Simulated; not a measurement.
**ZnF2 (P4_2/mnm): cell relaxations under several functionals**

A script is to give cell relaxations under several functionals; the system is ZnF2 (P4_2/mnm).

Computed with an electronic-structure code, driven from Python. The levels of theory stand in the script.

## Step 1: Starting point

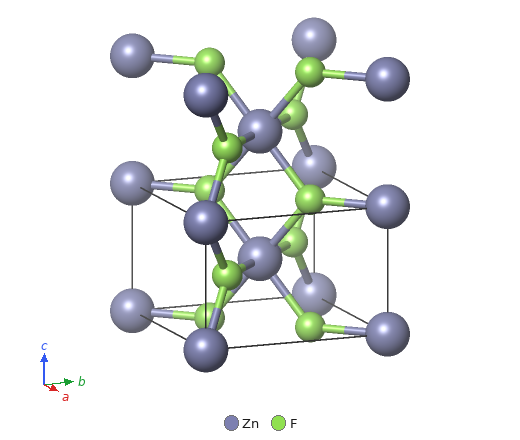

The structure that the script starts from, seen slightly off an axis (zinc blue, fluorine green). 1×1×2 cells are drawn. Atoms on cell faces are repeated.

The script holds or builds the structure itself.

## Step 2: Script

Input file znf2_lattice.py:

```python
# -*- coding: utf-8 -*-
"""Relaxed cell of ZnF2 under several functionals."""

import dft as az
import numpy as np

config = {
    "mesh": (4, 4, 6),
    "smearing": "Fermi-Dirac",
    "fmax": 0.005,
}

def edges_and_angles(cell):
    cell = np.asarray(cell)
    a, b, c = np.linalg.norm(cell, axis=1)
    cosines = cell[1] @ cell[2] / (b * c), cell[0] @ cell[2] / (a * c), cell[0] @ cell[1] / (a * b)
    return (a, b, c, *np.degrees(np.arccos(cosines)))

structure = (
    az.Lattice.of((4.7048, 0.0, 0.0), (0.0, 4.7048, 0.0), (0.0, 0.0, 3.1338))
    .atom("Zn", (0.0, 0.0, 0.0))
    .atom("Zn", (0.5, 0.5, 0.5))
    .atom("F", (0.3024, 0.3024, 0.0))
    .atom("F", (0.1976, 0.8024, 0.5))
    .atom("F", (0.6976, 0.6976, 0.0))
    .atom("F", (0.8024, 0.1976, 0.5))
)

base = (
    structure.calculation()
    .kpoints(*config["mesh"])
    .occupations(config["smearing"])
    .relax(cell=True, force_tolerance=config["fmax"])
)

levels = [("pbe", "d3bj"), ("r2scan", "none"), ("rpbe", "none")]
print("level            a       b       c    alpha   beta  gamma  V/atom  steps")
for name, dispersion in levels:
    seen = []
    run = base.functional(name, dispersion=dispersion).session().plan()
    result = run.execute(on_event=lambda e: seen.append(e) if e["event"] == "relax_step" else None)
    cell = result.lattice.cell_ang
    label = name if dispersion == "none" else f"{name}+{dispersion}"
    print("{:13s} {:7.4f} {:7.4f} {:7.4f} {:6.2f} {:6.2f} {:6.2f}".format(label, *edges_and_angles(cell)), f"{abs(np.linalg.det(cell)) / len(result.lattice.sites):7.3f} {len(seen):5d}")
```

## Step 3: The calls as engine input

The engine receives this input (first run):

```yaml
crystal:
  lattice:
    - [4.7048, 0.0, 0.0]
    - [0.0, 4.7048, 0.0]
    - [0.0, 0.0, 3.1338]
  atoms:
    - { symbol: Zn, position: [0.0, 0.0, 0.0] }
    - { symbol: Zn, position: [0.5, 0.5, 0.5] }
    - { symbol: F, position: [0.3024, 0.3024, 0.0] }
    - { symbol: F, position: [0.1976, 0.8024, 0.5] }
    - { symbol: F, position: [0.6976, 0.6976, 0.0] }
    - { symbol: F, position: [0.8024, 0.1976, 0.5] }
kpoints:
  mp_grid:
    grid: [4, 4, 6]
hamiltonian:
  xc: pbe
  dispersion: d3bj
scf:
  occupations:
    method: fermi_dirac
relax:
  f_tol: 0.005
  cell: {}
```

## Step 4: The run

Run with:

```bash
$ python znf2_lattice.py
```

The program printed:

```text
level            a       b       c    alpha   beta  gamma  V/atom  steps
DeckWarning: basis.ecutwfc = 420 eV, auto-derived from the records' recommended cutoffs: set by Zn (normal level)
pbe+d3bj       4.7581  4.7581  3.1708  90.00  90.00  90.00  11.965     9
DeckWarning: basis.ecutwfc = 500 eV, auto-derived from the records' recommended cutoffs: set by Zn (their level for a meta-GGA)
r2scan         4.7021  4.7021  3.1284  90.00  90.00  90.00  11.528     5
rpbe           4.8964  4.8964  3.2077  90.00  90.00  90.00  12.817    10
```

(Warnings from the package without file and line.)

Wall time 88 s (1 thread of Arm Neoverse V1, shared host); peak memory 0.6 GiB.

## Step 5: What changed from run to run

The engine's inputs for the other runs:

Run 2, against run 1:

```diff
@@ -17,2 +17,2 @@
-  xc: pbe
-  dispersion: d3bj
+  xc: r2scan
+  dispersion: none
```

Run 3, against run 1:

```diff
@@ -17,2 +17,2 @@
-  xc: pbe
-  dispersion: d3bj
+  xc: rpbe
+  dispersion: none
```

Lines on the test bed's own set-up are left out of the output.

A comment line of the script is reworded here; the code is as run.

## Step 6: The runs side by side

The 3 runs, in the order started:

```tsv
run	functional	dispersion	energy (eV/atom)	final volume (Å³/atom)	pressure (GPa)	SCF cycles in all	CPU time (s)
1	pbe	d3bj	-1645.8300	11.96	0.01	51	24
2	r2scan	none	-1649.0517	11.53	0.00	26	32
3	rpbe	none	-1648.8849	12.82	0.01	62	31
```

Totals hang on method, basis and potentials, so only like runs compare.

## Step 7: Path of the relaxation of run 1

Relaxation path:

```csv
step,E - E(step 1) (eV/cell),largest force component (eV/Å),pressure (GPa),volume (Å³)
1,0.0000,0.0108,3.91,69.37
2,-0.0143,0.0134,1.82,70.47
3,-0.0152,0.0107,0.06,71.49
4,-0.0152,0.0026,0.04,71.51
5,-0.0150,0.0004,0.00,71.55
6,-0.0276,0.0002,0.35,71.55
7,-0.0268,0.0006,0.04,71.76
8,-0.0266,0.0001,0.00,71.79
9,-0.0287,0.0003,0.01,71.79
```

Step 1 is the start. Steps 6, 9 each repeat the geometry before them on a plane-wave basis chosen anew, so the energy can jump there without any move.

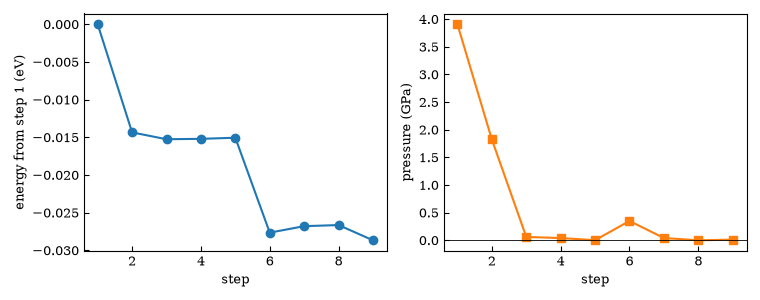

Energy and pressure along the relaxation.

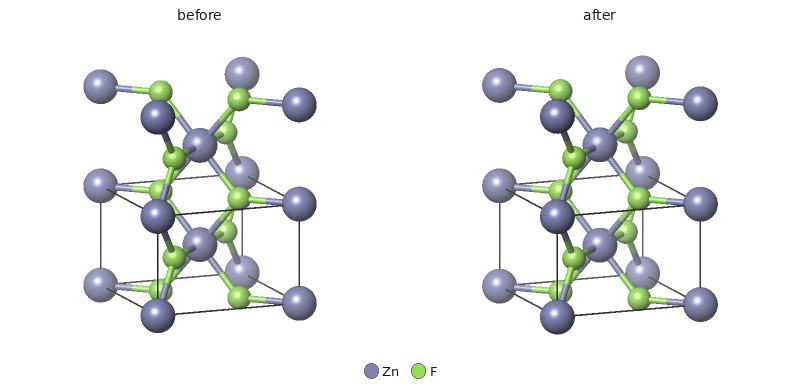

The structure before (left) and after (right) the relaxation, drawn at the same scale. The change is too small to see at this scale.

|  | before | after | change |
| --- | --- | --- | --- |
| a (Å) | 4.705 | 4.758 | +1.1 % |
| b (Å) | 4.705 | 4.758 | +1.1 % |
| c (Å) | 3.134 | 3.171 | +1.2 % |
| volume (Å³/atom) | 11.56 | 11.96 | +3.5 % |
| shortest distance (Å) | 2.012 | 2.043 | +1.5 % |
| space group (0.01 Å) | P4_2/mnm | P4_2/mnm | same |

The run keeps the 16 symmetry operations of the start, so it could not have lowered the symmetry.

## Step 8: Path of the relaxation of run 3

The steps of the relaxation:

```
step  E - E(step 1) (eV/cell)  largest force component (eV/Å)  pressure (GPa)  volume (Å³)
   1                   0.0000                          0.0085           10.88        69.37
   2                  -0.1382                          0.0239            4.92        72.51
   3                  -0.1727                          0.0337            0.42        75.36
   4                  -0.1726                          0.0068            0.03        75.72
   5                  -0.1728                          0.0009            0.01        75.76
   6                  -0.1727                          0.0000            0.00        75.78
   7                  -0.2228                          0.0016            1.12        75.78
   8                  -0.2230                          0.0022            0.31        76.56
   9                  -0.2216                          0.0017           -0.03        76.90
  10                  -0.2268                          0.0016            0.01        76.90
```

Step 1 is the start. Steps 7, 10 each repeat the geometry before them on a plane-wave basis chosen anew, so the energy can jump there without any move. The walk judges its steps with a correction for the finite basis (Pulay term) that this column leaves out, so accepted steps can climb here and lower ones be refused.

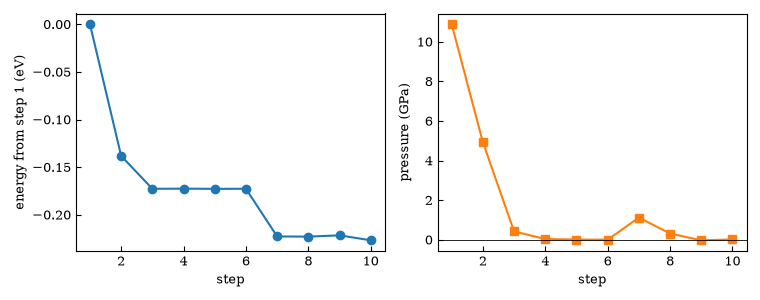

Energy and pressure along the relaxation.

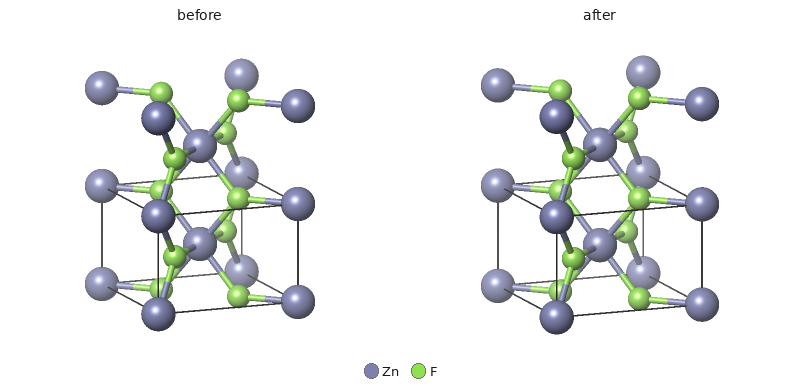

The structure before (left) and after (right) the relaxation, drawn at the same scale.

|  | before | after | change |
| --- | --- | --- | --- |
| a (Å) | 4.705 | 4.896 | +4.1 % |
| b (Å) | 4.705 | 4.896 | +4.1 % |
| c (Å) | 3.134 | 3.208 | +2.4 % |
| volume (Å³/atom) | 11.56 | 12.82 | +10.9 % |
| shortest distance (Å) | 2.012 | 2.093 | +4.0 % |
| space group (0.01 Å) | P4_2/mnm | P4_2/mnm | same |

Forces and stress were held to the start's 16 operations: a distortion of lower symmetry was not tested.

## Step 9: Results

| quantity | value |
| --- | --- |
| runs compared | 3 |
| relaxed volume | 11.53 (r2scan) to 12.82 Å³/atom (rpbe) |

From smallest to largest: r2SCAN (11.53 Å³ an atom, -0.3 % against the start), PBE+D3BJ (11.96 Å³ an atom, +3.5 % against the start) and RPBE (12.82 Å³ an atom, +10.9 % against the start). The spread is 11.2 % in volume. In run 1, the volume grew by 3.5 % over 6 moves, and the space group stayed P4_2/mnm. In run 3, over 7 moves the cell grew by 10.9 % in volume, and the space group stayed P4_2/mnm.
